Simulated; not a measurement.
**Al2S (triplet): inputs that go wrong**

2 inputs are run for Al2S (triplet) as typed; the log has to tell whether the result can be used and what must change.

The runs use an electronic-structure code, Gaussian basis; the settings change from run to run.

35 further runs of the same task are left out: 11 for a known fault of the program, 11 that didn't finish, 13 set aside as unsound or not needed. Runs told in other sessions of the task aren't counted.

### 1 What is computed

The geometry is a PBE0/def2-TZVP stationary point (not a proven minimum).

3 atoms, charge 0, spin multiplicity 3.

Atoms are counted from 1 here; the program's logs count them from 0.

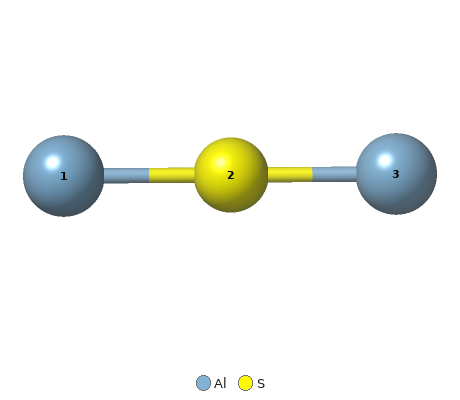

The geometry (aluminium light blue, sulfur yellow); atoms are numbered from 1 in the order of the file.

### 2 Try 1

in.yaml reads:

```yaml
crystal:
  periodic: [false, false, false]
  atoms:
    - {symbol: Al, position_ang: [0.000000, 0.000000, 2.184700]}
    - {symbol: S, position_ang: [0.000000, 0.000000, -0.009600]}
    - {symbol: Al, position_ang: [0.000000, 0.000000, -2.175100]}
basis:
  gaussian: {orbitals: def2-SVP, point_charges: [{charge: 0.50, position_ang: [4.750, -0.274, 0.103]}]}
magnetization: {spin_polarized: false, initial_magnetization: 2}
hamiltonian: {xc: pbe}
correlation: {method: sc_nevpt2, electrons: valence, active_space: {window: {electrons: 4, orbitals: 4}}}
```

Command:

```console
> dft run in.yaml --threads 1 --pin off --events-out ev --progress --plain --max-ram 2393MiB
```

What it wrote:

```text
Error: invalid value for `correlation.active_space`: it starts from restricted Hartree–Fock orbitals; set hamiltonian.xc: hf without magnetization.spin_polarized
```

It took 0.03 s on 1 thread of Arm Neoverse V1, shared host.

Diagnosis: The run was refused. An active space is asked on a functional's orbitals. Cure: start from Hartree-Fock.

### 3 Try 2

in.yaml reads:

```yaml
crystal:
  periodic: [false, false, false]
  atoms:
    - {symbol: Al, position_ang: [0.000000, 0.000000, 2.184700]}
    - {symbol: S, position_ang: [0.000000, 0.000000, -0.009600]}
    - {symbol: Al, position_ang: [0.000000, 0.000000, -2.175100]}
basis:
  gaussian: {orbitals: cc-pVDZ}
magnetization: {spin_polarized: false, initial_magnetization: 10}
correlation: {active_space: {ras: {orbitals: [1, 10, 28], electrons: 12, max_holes: 2, max_particles: 2}, fixed_orbitals: true}}
scf: {lower_state_search: light}
```

Launched as before.

What it wrote:

```text
Functional definition: HF
  name "HF"
  cite "Fock, Z. Phys. 61, 126 (1930) doi:10.1007/BF01340294"
  parent pbe
  exchange = exact_x
  correlation = 0
556 factors; integrals over basis functions are off by at most 5.6e-4 eV
mean field evaluation 1: about -23955.8837 eV, gradient 2.6e1 eV
mean field evaluation 2: about -23955.9045 eV, gradient 2.6e1 eV
mean field evaluation 4: about -23963.0523 eV, gradient 1.3e0 eV
mean field evaluation 8: about -23963.1653 eV, gradient 1.6e-1 eV
mean field evaluation 16: about -23961.6718 eV, gradient 6.0e0 eV
mean field -23963.16581180 eV, -880.6301007663 hartree, gradient 5.4e-6 eV, S^2 30.000000; 3 other end points of the search recorded, 0 dependent functions left out
reference -23963.16581180 eV, -880.6301007663 hartree; 26, 16 occupied and 28, 38 virtual orbitals, 556 factors
state -23966.85227522 eV, -880.7655757982 hartree
Total energy: -23966.85227522 eV, -880.7655757982 hartree
```

Wall time 20 s (1 thread of Arm Neoverse V1, shared host).

**Diagnosis.** The run converged, which proves nothing about the input. Far too many unpaired electrons are asked for. Its energy belongs to the state of multiplicity 11, not to the triplet that was meant. Fix: set initial_magnetization to that of the wanted state.

### 4 Summary

```csv
try,level,ended,cause,time
1,"NEVPT2(4,4)/def2-SVP",refused,an active space is asked on a functional's orbitals,0.03 s
2,CISD/cc-pVDZ,converged,far too many unpaired electrons are asked for,20 s
```

1 refused, 1 converged. The input that converges on a wrong geometry or spin is the dangerous one: no error points at it, so geometry and ⟨S²⟩ have to be checked.
